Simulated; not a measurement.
# Ta₂N: what Al Kα photoemission sees of the valence band

Ta₂N, trigonal, space group P3̄m1 (No. 164); a = 3.113 Å and c = 4.870 Å. Computed with PBE (a plane-wave cutoff of 420 eV and 12 × 12 × 8 k-points); the density of states was taken on 24 × 24 × 14 k-points. Each shell's density of states is weighted with its atomic cross section and its angular factor (unpolarised light, analyser at 60°) and broadened (Gaussian of 0.45 eV, Lorentzian of 0.2 eV growing by 0.08 eV per eV of depth).

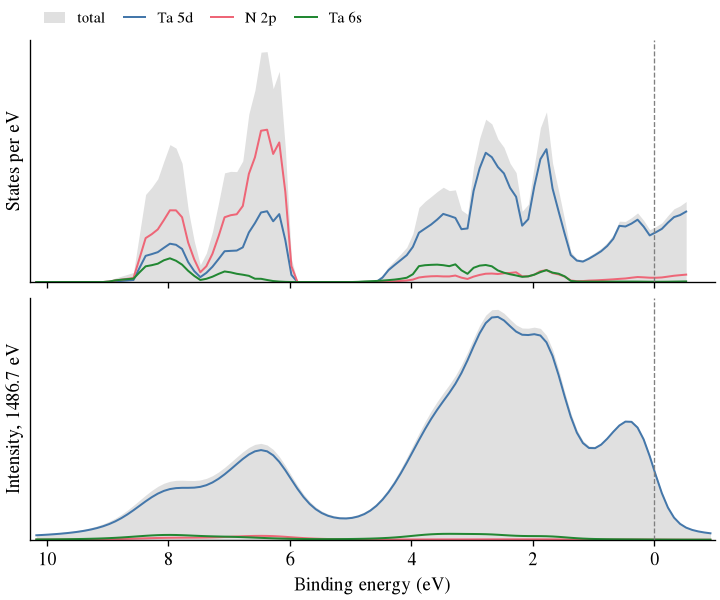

Of the filled states in the plot 57 % are Ta 5d, but they give 95 % of the intensity that these states yield at 1486.7 eV, since their cross section per electron is the larger one. In the plot the spectrum peaks at 0.5 eV (Ta 5d, 99 %), 2.6 eV (Ta 5d, 97 %) and 6.5 eV (Ta 5d, 93 %). Deeper filled states (mostly N 2s, near 16.9 eV) aren't shown.

The levels are Kohn–Sham ones, so measured peaks can lie elsewhere, and satellites and background are missing. Spin–orbit coupling is left out; with Ta it would split and shift some states. The run says nothing on whether this crystal structure is the stable one.

Cost of the run (SCF, bands and DOS, PBE, spin-polarised, Ta2N, 3 atoms, k-mesh 12×12×8, cutoff 420 eV, dense mesh 24×24×14): 90 s of wall time on 2 threads of Arm Neoverse V2, shared host.
